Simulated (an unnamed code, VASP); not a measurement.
# ZnS (Sphalerite): VASP beside the unnamed code

Aim: how closely do two programs agree when they are given the same cell, functional and k mesh? The cell comes out of the VASP series on this material, whose earlier steps may have relaxed, scaled or displaced it; both programs get it as it stands.

Calculated with the unnamed code; plane waves, with VASP 6.6.1 beside it; relaxation of cell and atoms at LDA and zone-centre phonons at LDA.

**1. The structure**

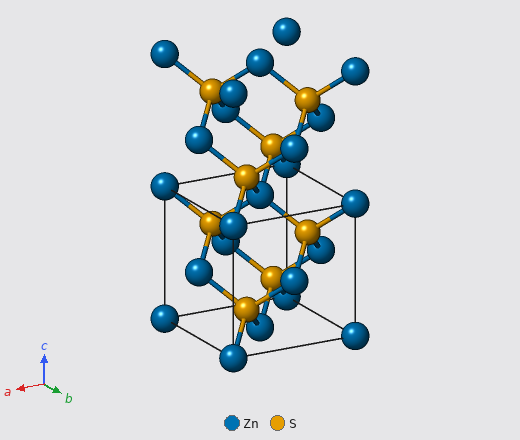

The cell as given, from a free direction (zinc blue, sulfur orange). 1×1×2 cells are drawn. This picture shows the conventional cell, with its axes. Bonds to atoms that aren't drawn are left out. Some periodic images of atoms are drawn too.

As a file:

```cif
data_structure
_symmetry_space_group_name_H-M 'F-43m'
_symmetry_Int_Tables_number 216
_cell_length_a 5.3019
_cell_length_b 5.3019
_cell_length_c 5.3019
_cell_angle_alpha 90.000
_cell_angle_beta 90.000
_cell_angle_gamma 90.000
_cell_volume 149.04
loop_
_atom_site_label
_atom_site_type_symbol
_atom_site_symmetry_multiplicity
_atom_site_Wyckoff_symbol
_atom_site_fract_x
_atom_site_fract_y
_atom_site_fract_z
_atom_site_occupancy
Zn1 Zn 4 a 0.00000 0.00000 0.00000 1
S1 S 4 c 0.25000 0.25000 0.25000 1
```

**2. The unnamed code: relaxation of cell and atoms, LDA**

The unnamed code runs on its default PAW (the set named soft_2) files.

The relaxed volume is the usual yardstick between codes: its relative difference is about their pressure difference at one cell divided by the bulk modulus.

input.yaml reads:

```yaml
crystal:
  lattice:
    - [0.0, 2.6509680337, 2.6509680337]
    - [2.6509680337, 0.0, 2.6509680337]
    - [2.6509680337, 2.6509680337, 0.0]
  atoms:
    - { symbol: Zn, position: [0.0, 0.0, 0.0] }
    - { symbol: S, position: [0.75, 0.75, 0.75] }
hamiltonian:
  xc: lda
  pseudopotentials: { kind: paw }
kpoints:
  mp_grid: { grid: [8, 8, 8] }
scf:
  occupations: { method: gaussian, width: 0.03 }
relax:
  f_tol: 0.01
  max_steps: 60
  cell: { stress_tol: 0.05 }
output:
  forces: true
  stress: true
```

The run is started by

```console
$ dft run input.yaml --threads 4 --pin off --max-ram 9216MiB --backend cpu --events-out ev --progress --plain --runs-dir out
```

Numbers of over 12 decimals in the logs are rounded to 6 here.

Log:

```text
Engine: dft, x86_64-unknown-linux-gnu
Pseudopotentials: kind: paw
Pseudopotential: Zn, paw, valence charge 12, recommended cutoff 420 eV (normal), Zn.paw
Pseudopotential: S, paw, valence charge 6, recommended cutoff 420 eV (normal), S.paw
Functional definition: SPW92
  exchange = slater_x
  correlation = pw_c
Crystal: 2 atoms, lattice volume = 37.260 Å³
Basis set: ecut = 420 eV, 725 PW (Γ)
Bands: 13, of which v1, the nominal top of the filled ones, is band 9 counted from 1 (8 counted from 0)
Symmetry: 24 space group operations
Space group: F-43m (ITA 216), of the structure as read, at distance tolerance 3.3e-5 Å
k-points: 29 of 512 (time reversal used)
Non-local potential: Zn, projectors of the file, l = 0: 2, l = 1: 2, l = 2: 3, l = 3: 1
Non-local potential: S, projectors of the file, l = 0: 2, l = 1: 2, l = 2: 2
PAW form: soft (Blöchl's): semilocal exchange-correlation on the pseudo side does not see the compensation charge
PAW frozen core: Zn, regenerated for the run's functional, and the local potential with it (the file was generated under x = pbe(κ = 0.804, μ = 0.219515), c = pbe(β = 0.066725))
PAW frozen core: S, regenerated for the run's functional, and the local potential with it (the file was generated under x = pbe(κ = 0.804, μ = 0.219515), c = pbe(β = 0.066725))
PAW one-centre angular grid: Zn, 590 points (default); XC on 64 Gauss nodes
PAW one-centre angular grid: S, 110 points (default); XC on 64 Gauss nodes
Initial density: superposition of atomic densities (neutral atoms: chi_scale 0, normalization atom), corrected by the library's trained network
Initial wavefunctions: pseudopotential atomic-orbital guess
Functional: x = slater, c = lda
SCF iter   1: F=—  HF=-4117.444765 eV  |F-HF|=—  |Δ(HF+E_count)|=         —  Δρ=7.13e-3  dr2=1.70e-2  ethr=1.77e-3  ⟨swp⟩=5.7  Hψ=2255  notcnv=0
preconditioner: auto → none  [insulator: Δε(μ)=2.045 eV  Ē_g=12.407 eV  σ=0.030 eV  W_gap=1.00  n_scr=14 (ndim 8)  ℏωp=25.8 eV  f_vac=0.018  D(μ)=0.00/eV (n_scr^D=0)  ε∞_Penn≈5.3]
SCF iter   2: F=—  HF=-4117.439280 eV  |F-HF|=—  |Δ(HF+E_count)|=   5.48e-3  Δρ=2.34e-3  dr2=9.70e-4  ethr=9.45e-5  ⟨swp⟩=3.0  Hψ=974  notcnv=0
SCF iter   3: F=—  HF=-4117.439005 eV  |F-HF|=—  |Δ(HF+E_count)|=   2.75e-4  Δρ=1.19e-3  dr2=2.30e-4  ethr=5.39e-6  ⟨swp⟩=2.1  Hψ=641  notcnv=0
SCF iter   4: F=—  HF=-4117.438993 eV  |F-HF|=—  |Δ(HF+E_count)|=   1.23e-5  Δρ=5.67e-4  dr2=8.80e-5  ethr=1.28e-6  ⟨swp⟩=2.0  Hψ=609  notcnv=0
SCF iter   5: F=—  HF=-4117.438945 eV  |F-HF|=—  |Δ(HF+E_count)|=   4.80e-5  Δρ=3.27e-5  dr2=4.27e-7  ethr=4.89e-7  ⟨swp⟩=2.0  Hψ=609  notcnv=0
SCF iter   6: F=-4117.438945 eV  HF=-4117.438945 eV  |F-HF|=1.02e-8  |Δ(HF+E_count)|=   1.58e-7  Δρ=8.55e-6  dr2=1.24e-8  ethr=5.56e-10  ⟨swp⟩=4.0  Hψ=1277  notcnv=0
SCF 1 converged in 6 iterations: F = -4117.438945 eV  dr2 = 1.24e-8
  greatest PAW one-centre occupation: 0.983 electrons in one spin orbital (limit 2), on the Zn atom at site 0 (counted from 0), in its partial waves of l = 2
relax step   1: F+E_penalty+E_count = -4117.43894478 eV  Δ(F+E_penalty+E_count) = +0.000e0 eV  max|allowed force component| = 2.405e-16 eV/Å  Δτ_max = 0.0000 Å  P = -0.253 GPa  Ω = 37.260 Å³  (6 SCF iters, dr2 threshold 1.00e-7 eV, accepted)
[...]
relax step   2: F+E_penalty+E_count = -4117.43903819 eV  Δ(F+E_penalty+E_count) = -9.341e-5 eV  max|allowed force component| = 8.558e-17 eV/Å  Δτ_max = 0.0000 Å  P = -0.109 GPa  Ω = 37.198 Å³  energy of the carried Pulay correction = +2.265e-5 eV  (4 SCF iters, dr2 threshold 1.61e-7 eV, accepted)
[...]
relax step   3: F+E_penalty+E_count = -4117.43907144 eV  Δ(F+E_penalty+E_count) = -3.325e-5 eV  max|allowed force component| = 9.021e-17 eV/Å  Δτ_max = 0.0000 Å  P = +0.000 GPa  Ω = 37.150 Å³  energy of the carried Pulay correction = +3.981e-5 eV  (4 SCF iters, dr2 threshold 2.99e-8 eV, accepted)
[...]
relax step   4: F+E_penalty+E_count = -4117.43903956 eV  Δ(F+E_penalty+E_count) = +3.188e-5 eV  max|allowed force component| = 8.789e-17 eV/Å  Δτ_max = 0.0000 Å  P = -0.000 GPa  Ω = 37.150 Å³  stress off target by 4.19e-5 GPa  SCF on the basis re-selected at this cell (its energy is not comparable with the rows above)  (5 SCF iters)
basis re-selected at this cell: Δ(F+E_penalty+E_count) = +3.188e-5 eV, ΔP = -0.001 GPa vs the last step (what re-selecting the basis moved, of the pressure what is left beyond the Pulay correction that the steps carried, after the strain that the cell walked since its last selection, with what the two solves' SCF thresholds leave and, on support functions, any second-order correction that the steps lacked; it is no m [...]
SCF converged after 5 iterations
Free energy (F): -4117.439040 eV
Harris-Foulkes:  -4117.439040 eV  (|F-HF|=0.00e0)
Internal energy: -4117.439040 eV  (E = F + TS)
E sigma→0 (E₀):  -4117.439040 eV
Fermi energy:    7.379453 eV
--- Per-component energies (eV) ---
  E_band       = 8.863456
  E_kinetic    = 240.259912
  E_local      = -2006.363247  (includes V_loc(G=0)·N_el)
  E_nonlocal   = 645.929982
  E_hartree    = 837.080700
  E_xc         = -232.604939
  E_vxc        = -142.322400  (∫ρ·V_xc dr)
  E_paw        = -2324.687336  (= ΣΔE_a)
  E_vpaw       = -402.801806  (= ΣTr[D̂ρ^β])
  E_aug_tail   = -0.000369  (compensation charges beyond the density's cutoff)
  E_ewald      = -1278.764082
  E_core_change = 1.710339  (= ΣΔE_core)
  E_smearing   = -0.000000  (= −TS)
  E_closure    = 0.000000  (closes the sum)
  Σ components = -4117.439040   (vs F -4117.439040, Δ=0.00e0)
--- Forces (eV/Å), atoms counted from 1 ---
  atom   1  Zn    -0.00000000     0.00000000     0.00000000
  atom   2  S     -0.00000000    -0.00000000    -0.00000000
  max |Σ_I F_I| component: 5.55e-17 eV/Å
--- Stress (GPa, compression-positive) ---
       -0.000042       0.000000      -0.000000
       -0.000000      -0.000042       0.000000
       -0.000000      -0.000000      -0.000042
  P = ⅓ Tr σ = -0.0000 GPa (-0.000 kbar)
--- Relaxed structure (3 steps of the walk, 3 accepted, 1 SCFs on fresh bases) ---
  F+E_penalty+E_count = -4117.43903956 eV   max|allowed force component| = 8.789e-17 eV/Å   (the final SCF, on the basis selected at the relaxed cell)
  cell:  # Å, volume = 37.1503 Å³
    - [0, 2.648363, 2.648363]
    - [2.648363, 0, 2.648363]
    - [2.648363, 2.648363, 0]
  atoms:
    - { symbol: Zn, position: [0, 0, 0] }
    - { symbol: S, position: [0.750000, 0.750000, 0.750000] }
```

Elapsed: 2.5 s, on 4 threads of AMD EPYC 7B13 (Zen 3), shared host; peak memory 0.39 GiB; 5.4 s of CPU time.

**3. VASP: relaxation of cell and atoms, LDA**

The same cell, functional (in two slightly different forms), mesh and smearing now go to VASP, with its own data sets and cutoff.

Lines of VASP's logs that name or quote its potential files are left out.

INCAR reads:

```
SYSTEM = ZnS
PREC = Accurate
ENCUT = 500
EDIFF = 1E-07
NELM = 100
ISMEAR = 0
SIGMA = 0.03
LREAL = .FALSE.
ALGO = Normal
GGA = CA
NBANDS = 15
LORBIT = 11
LWAVE = .FALSE.
LCHARG = .FALSE.
KPAR = 4
IBRION = 2
NSW = 50
ISIF = 3
EDIFFG = -0.002
```

POSCAR reads:

```
ZnS
1.0
    0.0000000000      2.6509680337      2.6509680337
    2.6509680337      0.0000000000      2.6509680337
    2.6509680337      2.6509680337      0.0000000000
Zn S
1 1
Direct
    0.0000000000      0.0000000000      0.0000000000
    0.7500000000      0.7500000000      0.7500000000
```

KPOINTS reads:

```
Automatic mesh
0
Gamma
8 8 8
0 0 0
```

Potentials, in the order of the species: Zn and S (LDA family, release 64).

The run is started by

```console
$ mpirun -np 4 vasp_std
```

Log:

```text
[banner, memory and clock lines left out]
running    4 mpi-ranks, on    1 nodes
 distrk:  each k-point on    1 cores,    4 groups
 distr:  one band on    1 cores,    1 groups

 POSCAR found type information on POSCAR ZnS
 POSCAR found :  2 types and       2 ions
 LDA part: xc-table for (Slater(with rela. corr.)+CA(PZ))
 , standard interpolation
 POSCAR, INCAR and KPOINTS ok, starting setup
 FFT: planning ... GRIDC
 FFT: planning ... GRID_SOFT
 FFT: planning ... GRID
 WAVECAR not read
 entering main loop
       N       E                     dE             d eps       ncg     rms          rms(c)
DAV:   1     0.854534750422E+02    0.85453E+02   -0.90084E+03   870   0.147E+03
DAV:   2    -0.298527540850E+01   -0.88439E+02   -0.83143E+02   954   0.261E+02
DAV:   3    -0.858583697934E+01   -0.56006E+01   -0.55768E+01  1108   0.663E+01
DAV:   4    -0.864435257504E+01   -0.58516E-01   -0.58500E-01  1010   0.701E+00
DAV:   5    -0.864511658148E+01   -0.76401E-03   -0.76399E-03  1178   0.787E-01    0.763E+00
DAV:   6    -0.824362623313E+01    0.40149E+00   -0.80806E-01  1299   0.338E+01    0.585E+00
DAV:   7    -0.821416065969E+01    0.29466E-01   -0.25132E-01  1073   0.537E+00    0.277E+00
DAV:   8    -0.820804880621E+01    0.61119E-02   -0.56864E-03  1258   0.132E+00    0.631E-01
DAV:   9    -0.820749591145E+01    0.55289E-03   -0.12157E-03  1010   0.269E-01    0.838E-02
DAV:  10    -0.820751144754E+01   -0.15536E-04   -0.87687E-05  1073   0.880E-02    0.222E-02
DAV:  11    -0.820750794415E+01    0.35034E-05   -0.11151E-05  1375   0.704E-02    0.406E-03
DAV:  12    -0.820750807411E+01   -0.12996E-06   -0.13363E-06  1010   0.116E-02    0.156E-03
DAV:  13    -0.820750807616E+01   -0.20505E-08   -0.41254E-08   673   0.177E-03
   1 F= -.82075081E+01 E0= -.82075081E+01  d E =-.820751E+01
 curvature:   0.00 expect dE= 0.000E+00 dE for cont linesearch  0.000E+00
 trial: gam= 0.00000 g(F)=  0.178E-45 g(S)=  0.294E-07 ort = 0.000E+00 (trialstep = 0.100E+01)
 search vector abs. value=  0.295E-07
 reached required accuracy - stopping structural energy minimisation
```

From OUTCAR (step 3):

```text
ion  position               nearest neighbor table
   1  0.000  0.000  0.000-   2 2.30   2 2.30   2 2.30   2 2.30
   2  0.750  0.750  0.750-   1 2.30   1 2.30   1 2.30   1 2.30

  LATTYP: Found a face centered cubic cell.
 ALAT       =     5.3019360674

 Subroutine GETGRP returns: Found 24 space group operations
 (whereof 24 operations were pure point group operations)

The static configuration has the point symmetry T_d .

 Found     29 irreducible k-points:

   k-points           NKPTS =     29   k-points in BZ     NKDIM =     29   number of bands    NBANDS=     15

   dimension x,y,z NGX =    28 NGY =   28 NGZ =   28
   dimension x,y,z NGXF=    56 NGYF=   56 NGZF=   56

   ENCUT  =  500.0 eV  36.75 Ry    6.06 a.u.   6.84  6.84  6.84*2*pi/ulx,y,z

   NELECT =      18.0000    total number of electrons

 k-points in reciprocal lattice and weights: Automatic mesh
   0.00000000  0.00000000  0.00000000       0.002
   0.12500000  0.00000000  0.00000000       0.016
   0.25000000  0.00000000  0.00000000       0.016
   0.37500000  0.00000000  0.00000000       0.016
   0.50000000  0.00000000  0.00000000       0.008
   0.12500000  0.12500000  0.00000000       0.012
   0.25000000  0.12500000  0.00000000       0.047
   0.37500000  0.12500000  0.00000000       0.047
   0.50000000  0.12500000  0.00000000       0.047
[...]
-0.37500000  0.50000000  0.12500000       0.023
  -0.25000000  0.50000000  0.25000000       0.012

 average (electrostatic) potential at core
       1 -37.0676       2 -88.7785

 E-fermi :   2.6065

 k-point     1 :       0.0000    0.0000    0.0000
  band No.  band energies     occupation
    ...
      5      -3.7095      2.00000
      6      -3.7095      2.00000
      7       2.4842      2.00000
      8       2.4842      2.00000
      9       2.4842      2.00000
     10       4.6309      0.00000
     11       8.6954      0.00000
     12       8.6954      0.00000
     13       8.6954      0.00000
     14      14.3069      0.00000
    ...

 k-point     2 :       0.1250    0.0000    0.0000
  band No.  band energies     occupation
    ...
      5      -3.7117      2.00000
      6      -3.7117      2.00000
      7       1.2860      2.00000
      8       2.3177      2.00000
      9       2.3177      2.00000
     10       5.4694      0.00000
     11       8.6297      0.00000
     12       8.9715      0.00000
     13       8.9715      0.00000
     14      13.6404      0.00000
    ...

 k-point     3 :       0.2500    0.0000    0.0000
  band No.  band energies     occupation
    ...
      5      -3.7083      2.00000
      6      -3.7083      2.00000
      7      -0.5598      2.00000
      8       1.9594      2.00000
      9       1.9594      2.00000
     10       5.9358      0.00000
     11       9.3640      0.00000
     12       9.3640      0.00000
     13       9.3877      0.00000
     14      13.4223      0.00000
    ...

  Total       -0.0006375     -0.0006375     -0.0006375      0.0000000      0.0000000     -0.0000000
  in kB       -0.0274141     -0.0274141     -0.0274141      0.0000000      0.0000000     -0.0000000
  external PRESSURE =      -0.0274141 kB  Pullay stress =       0.0000000 kB

  energy-cutoff  :      500.00
  volume of cell :       37.26
      direct lattice vectors                 reciprocal lattice vectors
     0.000000000  2.650968034  2.650968034    -0.188610347  0.188610347  0.188610347
     2.650968034  0.000000000  2.650968034     0.188610347 -0.188610347  0.188610347
     2.650968034  2.650968034  0.000000000     0.188610347  0.188610347 -0.188610347

 POSITION                                       TOTAL-FORCE (eV/Angst)
 -----------------------------------------------------------------------------------
      0.00000      0.00000      0.00000         0.000000      0.000000      0.000000
      3.97645      3.97645      3.97645        -0.000000     -0.000000     -0.000000
 -----------------------------------------------------------------------------------
    total drift:                               -0.000001     -0.000001     -0.000001

  FREE ENERGIE OF THE ION-ELECTRON SYSTEM (eV)
  ---------------------------------------------------
  free  energy   TOTEN  =        -8.2075080762 eV

  energy  without entropy=       -8.2075080762  energy(sigma->0) =       -8.20750808

 reached required accuracy - stopping structural energy minimisation

 total charge
# of ion       s       p       d       tot
------------------------------------------
    1        0.550   0.538   9.804  10.893
    2        1.312   2.442   0.000   3.754
--------------------------------------------------
tot          1.862   2.981   9.804  14.647

[... 3 further parts left out ...]
```

CONTCAR:

```
ZnS
   1.00000000000000
     0.0000000000000000    2.6509680336999999    2.6509680336999999
     2.6509680336999999    0.0000000000000000    2.6509680336999999
     2.6509680336999999    2.6509680336999999    0.0000000000000000
  Zn              S
     1     1
Direct
     0.0000000000000000    0.0000000000000000    0.0000000000000000
     0.7500000000000000    0.7500000000000000    0.7500000000000000
```

**4. Differences**

Known differences besides the PAW data sets themselves: the two LDA forms differ slightly; both relaxations stop at a tolerance, which leaves soft axes loose, and VASP keeps its plane-wave basis; the cutoff is 420 eV in the unnamed code and 500 eV in VASP; the unnamed code makes its cores anew for this functional, VASP keeps those of its LDA data sets; the unnamed code adds a Pulay correction to the stress that steers its cell, VASP none. Total energies have different zeros and are not compared.

Both answers:

```tsv
quantity	unnamed code	VASP	difference
volume (Å³)	37.15	37.26	-0.29 %
edge a after relaxation, in the typed setting (Å)	3.745	3.749	-0.10 %
```

The walks stopped with 0.00 GPa left in the unnamed code and 0.00 GPa in VASP; each walk ends within a tolerance, so the volume difference is uncertain by about these residues over the bulk modulus, most in soft cells.

(Continued in part 2 of 2.)

[Lines on the potential files, build, host, timing and source positions are cut from VASP's logs without a mark.]

[Logs are printed without paths, hosts, clocks, repeated set-up lines and the standing remarks that a program may print on its own settings, such as how far it seeks lower states.]

[Hosts, paths, dates, database ids (printed as entryN), source tags and the programs' standing remarks are cut or masked in the printed files.]
